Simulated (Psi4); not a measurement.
**C3H3N (acrylonitrile): PBE0/6-311+G(d,p)**

What is the energy change on altering one bond length of C3H3N (acrylonitrile) at PBE0/6-311+G**? 

The calculation is run with Psi4 1.11.

**Experimental background.**

From NIST CCCBDB, for the gas: dipole moment 3.87 D.

The results are compared with them further down.

**1. Starting point**

C3H3N has 7 atoms, charge 0, and is taken as a singlet. SMILES: `C=CC#N`. The coordinates come from a PBE0-D4/def2-TZVP relaxation.

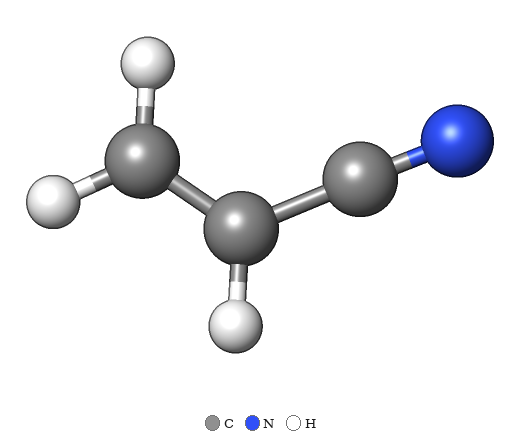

The structure, seen from a chosen angle (carbon grey, nitrogen blue, hydrogen white).

**2. A single-point energy at PBE0/6-311+G(d,p)**

c3h3n.inp reads:

```
memory 2.2 GB

molecule {
  0 1
  C     -0.540840     0.829550    -0.350560
  C      0.371580     0.105220     0.289410
  C      0.413320    -1.315880     0.218830
  N      0.465120    -2.465750     0.175380
  H     -1.304630     0.366690    -0.963300
  H     -0.540500     1.909410    -0.272510
  H      1.135950     0.570750     0.902750
  symmetry c1
}

set basis 6-311+G**
set reference rks
set puream true
set e_convergence 1e-09
set d_convergence 1e-08
set scf_type pk
set dft_radial_points 99
set dft_spherical_points 590

e, wfn = energy('pbe0', return_wfn=True)
oeprop(wfn, 'LOWDIN_CHARGES', 'MULLIKEN_CHARGES', 'WIBERG_LOWDIN_INDICES')
```

Command:

```bash
$ psi4 -n 1 c3h3n.inp c3h3n.out
```

c3h3n.out:

```text
Psi4 1.11 release

   => Loading Basis Set <=

    Name: 6-311+G**
    Role: ORBITAL
    Keyword: BASIS

         ---------------------------------------------------------
                                   SCF
                              RKS Reference
                        1 Threads,   2098 MiB Core
         ---------------------------------------------------------

  ==> Geometry <==

    Molecular point group: c1
    Full point group: C1

    Geometry (in Angstrom), charge = 0, multiplicity = 1:

       Center              X                  Y                   Z               Mass
    ------------   -----------------  -----------------  -----------------  -----------------
         C           -0.705419829774     1.512835517304    -0.426226868421    12.000000000000
         C            0.207000170226     0.788505517304     0.213743131579    12.000000000000
         C            0.248740170226    -0.632594482696     0.143163131579    12.000000000000
         N            0.300540170226    -1.782464482696     0.099713131579    14.003074004430
         H           -1.469209829774     1.049975517304    -1.038966868421     1.007825032230
         H           -0.705079829774     2.592695517304    -0.348176868421     1.007825032230
         H            0.971370170226     1.254035517304     0.827083131579     1.007825032230

  Running in c1 symmetry.

  Rotational constants: A =      1.69879  B =      0.16708  C =      0.15212 [cm^-1]
  Rotational constants: A =  50928.51177  B =   5008.81385  C =   4560.30803 [MHz]
  Nuclear repulsion =   90.529370654291583

  Charge       = 0
  Multiplicity = 1
  Electrons    = 28
  Nalpha       = 14
  Nbeta        = 14

  ==> Algorithm <==

  SCF Algorithm Type is PK.
  DIIS enabled.
  MOM disabled.
  Fractional occupation disabled.
  Guess Type is SAD.
  Energy threshold   = 1.00e-09
  Density threshold  = 1.00e-08
  Integral threshold = 1.00e-12

  ==> Primary Basis <==

  Basis Set: 6-311+G**
    Blend: 6-311+G**
    Number of shells: 52
    Number of basis functions: 106
    Number of Cartesian functions: 110
    Spherical Harmonics?: true
    Max angular momentum: 2

  ==> DFT Potential <==

   => LibXC <=

    Version 7.1.2

   => Composite Functional: PBE0 <=

    PBE0 Hyb-GGA Exchange-Correlation Functional

    Deriv               =              1
    GGA                 =           TRUE
    Meta                =          FALSE

    Exchange Hybrid     =           TRUE
    MP2 Hybrid          =          FALSE

   => Exchange Functionals <=

    0.7500   Perdew, Burke & Ernzerhof

   => Exact (HF) Exchange <=

    0.2500               HF

   => Correlation Functionals <=

    1.0000   Perdew, Burke & Ernzerhof

   => LibXC Density Thresholds  <==

    XC_HYB_GGA_XC_PBEH:  1.00E-15

   => Molecular Quadrature <=

    Radial Scheme          =       TREUTLER
    Pruning Scheme         =           NONE
    Nuclear Scheme         =       TREUTLER

    Blocking Scheme        =         OCTREE
    BS radius alpha        =              1
    Pruning alpha          =              1
    Radial Points          =             99
    Spherical Points       =            590
    Total Points           =         393581
    Total Blocks           =           2816
    Max Points             =            256
    Max Functions          =            106
    Weights Tolerance      =       1.00E-15

  ==> Integral Setup <==

  Using in-core PK algorithm.
   Calculation information:
      Number of atoms:                   7
      Number of AO shells:              52
      Number of primitives:             94
      Number of atomic orbitals:       110
      Number of basis functions:       106

      Integral cutoff                 1.00e-12
      Number of threads:                 1

  Performing in-core PK
  Using 32165912 doubles for integral storage.
  We computed 887156 shell quartets total.
  Whereas there are 950131 unique shell quartets.

  ==> DiskJK: Disk-Based J/K Matrices <==

    J tasked:                  Yes
    K tasked:                  Yes
    wK tasked:                  No
    Memory [MiB]:              963
    Schwarz Cutoff:          1E-12

  Cached 50.0% of DFT collocation blocks in 0.509 [GiB].

  Minimum eigenvalue in the overlap matrix is 4.5312786937E-05.
  Reciprocal condition number of the overlap matrix is 5.4505909441E-06.
    Using symmetric orthogonalization.

  ==> Pre-Iterations <==

  SCF Guess: Superposition of Atomic Densities via on-the-fly atomic UHF (no occupation information).

   -------------------------
    Irrep   Nso     Nmo
   -------------------------
     A        106     106
   -------------------------
    Total     106     106
   -------------------------

  ==> Iterations <==

                        Total Energy        Delta E     RMS |[F,P]|

   @RKS iter SAD:  -169.81950356102672   -1.69820e+02   0.00000e+00
   @RKS iter   1:  -170.41253160169612   -5.93028e-01   6.74173e-03 DIIS/ADIIS
   @RKS iter   2:  -170.41385844048935   -1.32684e-03   6.69140e-03 DIIS/ADIIS
   @RKS iter   3:  -170.63906272804735   -2.25204e-01   2.34581e-03 DIIS/ADIIS
   @RKS iter   4:  -170.66446395596694   -2.54012e-02   5.10598e-04 DIIS/ADIIS
   @RKS iter   5:  -170.66575957557458   -1.29562e-03   1.12601e-04 DIIS/ADIIS
   @RKS iter   6:  -170.66582394005633   -6.43645e-05   2.10569e-05 DIIS
   @RKS iter   7:  -170.66582573364519   -1.79359e-06   1.00126e-05 DIIS
   @RKS iter   8:  -170.66582632701355   -5.93368e-07   2.45250e-06 DIIS
   @RKS iter   9:  -170.66582636310051   -3.60870e-08   2.42800e-07 DIIS
   @RKS iter  10:  -170.66582636344319   -3.42681e-10   3.49170e-08 DIIS
   @RKS iter  11:  -170.66582636345092   -7.73070e-12   4.06469e-09 DIIS
  Energy and wave function converged.

  ==> Post-Iterations <==

   Electrons on quadrature grid:
      Ntotal   =   27.9999999800 ; deviation = -1.998e-08

    Orbital Energies [Eh]
    ---------------------

    Doubly Occupied:

       1A    -14.390080     2A    -10.285191     3A    -10.269750
       4A    -10.269111     5A     -0.948888     6A     -0.851690
       7A     -0.685094     8A     -0.562539     9A     -0.504038
      10A     -0.434581    11A     -0.405458    12A     -0.387189
      13A     -0.360630    14A     -0.312258

    Virtual:

      15A     -0.064531    16A     -0.000557    17A      0.030144
      18A      0.031239    19A      0.042875    20A      0.061136
      21A      0.078211    22A      0.082320    23A      0.084716
      24A      0.103369    25A      0.103861    26A      0.128254
      27A      0.128592    28A      0.133863    29A      0.158130
      30A      0.191623    31A      0.193374    32A      0.201050
      33A      0.239207    34A      0.250800    35A      0.268567
      36A      0.274404    37A      0.311907    38A      0.336293
      39A      0.424014    40A      0.475418    41A      0.516141
      42A      0.523832    43A      0.548888    44A      0.579763
      45A      0.603958    46A      0.604791    47A      0.669959
      48A      0.694819    49A      0.707220    50A      0.759992
      51A      0.795457    52A      0.834458    53A      0.855482
      54A      0.872250    55A      0.907622    56A      0.946920
      57A      1.001363    58A      1.040692    59A      1.088744
      60A      1.147376    61A      1.271508    62A      1.272021
      63A      1.364105    64A      1.407613    65A      1.462593
      66A      1.508994    67A      1.580023    68A      1.623985
      69A      1.636190    70A      1.735195    71A      1.744204
      72A      1.775055    73A      1.933982    74A      2.031782
      75A      2.080618    76A      2.087552    77A      2.116858
      78A      2.155005    79A      2.157780    80A      2.242648
      81A      2.416196    82A      2.536768    83A      2.578795
      84A      2.605728    85A      2.613047    86A      2.645006
      87A      2.750544    88A      2.796655    89A      2.859801
      90A      2.875532    91A      2.899957    92A      2.984822
      93A      3.043423    94A      3.207115    95A      3.236357
      96A      3.482750    97A      3.692598    98A      3.853993
      99A      4.015211   100A      4.051362   101A      4.113272
     102A      4.623872   103A     23.767434   104A     24.319403
     105A     24.518239   106A     35.980479

    Final Occupation by Irrep:
              A
    DOCC [    14 ]
    NA   [    14 ]
    NB   [    14 ]

  @RKS Final Energy:  -170.66582636345092

   => Energetics <=

    Nuclear Repulsion Energy =             90.5293706542915828
    One-Electron Energy =                -408.0278000322541629
    Two-Electron Energy =                 165.0570393724318308
    DFT Exchange-Correlation Energy =     -18.2244363579201796
    Empirical Dispersion Energy =           0.0000000000000000
    VV10 Nonlocal Energy =                  0.0000000000000000
    Total Energy =                       -170.6658263634509183

Computation Completed

Properties will be evaluated at   0.000000,   0.000000,   0.000000 [a0]

Properties computed using the SCF density matrix

 Multipole Moments:

 ------------------------------------------------------------------------------------
     Multipole            Electronic (a.u.)      Nuclear  (a.u.)        Total (a.u.)
 ------------------------------------------------------------------------------------

 L = 1.  Multiply by 2.5417464519 to convert [e a0] to [Debye]
 Dipole X            :          0.9384935           -1.1285732           -0.1900797
 Dipole Y            :         -3.0132896            4.5956901            1.5824005
 Dipole Z            :          0.4950239           -0.5253293           -0.0303054
 Magnitude           :                                                    1.5940640

 ------------------------------------------------------------------------------------

	total time  =         12 seconds =       0.20 minutes

Properties will be evaluated at   0.000000,   0.000000,   0.000000 [a0]
OEProp: No title given, name of density matrix used for the following properties is 'SCF density'
  Mulliken Charges: (a.u.)
   Center  Symbol    Alpha    Beta     Spin     Total
       1     C     3.18032  3.18032  0.00000 -0.36064
       2     C     2.89557  2.89557  0.00000  0.20885
       3     C     3.03921  3.03921  0.00000 -0.07842
       4     N     3.65684  3.65684  0.00000 -0.31368
       5     H     0.41037  0.41037  0.00000  0.17926
       6     H     0.41257  0.41257  0.00000  0.17486
       7     H     0.40512  0.40512  0.00000  0.18977

   Total alpha = 14.00000, Total beta = 14.00000, Total charge =  0.00000

  Lowdin Charges: (a.u.)
   Center  Symbol    Alpha    Beta     Spin     Total
       1     C     3.00379  3.00379  0.00000 -0.00759
       2     C     3.05355  3.05355  0.00000 -0.10711
       3     C     3.03013  3.03013  0.00000 -0.06026
       4     N     3.53051  3.53051  0.00000 -0.06101
       5     H     0.46200  0.46200  0.00000  0.07601
       6     H     0.46634  0.46634  0.00000  0.06732
       7     H     0.45368  0.45368  0.00000  0.09264

  Total alpha = 14.00000, Total beta = 14.00000, Total charge = -0.00000

  Wiberg Bond Indices using Orthogonal Lowdin Orbitals:

  Irrep: 1 Size: 7 x 7

                 1                   2                   3                   4                   5

    1     0.00000000000000     1.97212904021000     0.17347954893763     0.12314492668871     0.91528001067497
    2     1.97212904021000     0.00000000000000     1.17752284729695     0.19631494995996     0.09020624393818
    3     0.17347954893763     1.17752284729695     0.00000000000000     3.20533129827542     0.02476861013718
    4     0.12314492668871     0.19631494995996     3.20533129827542     0.00000000000000     0.00472124377590
    5     0.91528001067497     0.09020624393818     0.02476861013718     0.00472124377590     0.00000000000000
    6     0.92211435522118     0.09904905910940     0.01703509877540     0.00546924766018     0.03322092422325
    7     0.08819568536019     0.86597681606018     0.07857381624770     0.02389825891987     0.01292702331139

                 6                   7

    1     0.92211435522118     0.08819568536019
    2     0.09904905910940     0.86597681606018
    3     0.01703509877540     0.07857381624770
    4     0.00546924766018     0.02389825891987
    5     0.03322092422325     0.01292702331139
    6     0.00000000000000     0.00749658963780
    7     0.00749658963780     0.00000000000000

  Atomic Valences:

 #  #
 Irrep: 1
      1:    4.194343567092672
      2:    4.401198956574657
      3:    4.676711219670270
      4:    3.558879925280038
      5:    1.081124056060865
      6:    1.084385274627198
      7:    1.077068189537121

    Psi4 run time: 0:00:12.62
```

It took 14 s on 1 thread of Intel Xeon 6975P-C (Granite Rapids), shared host; peak memory 0.99 GiB.

(Continued in part 2 of 2.)
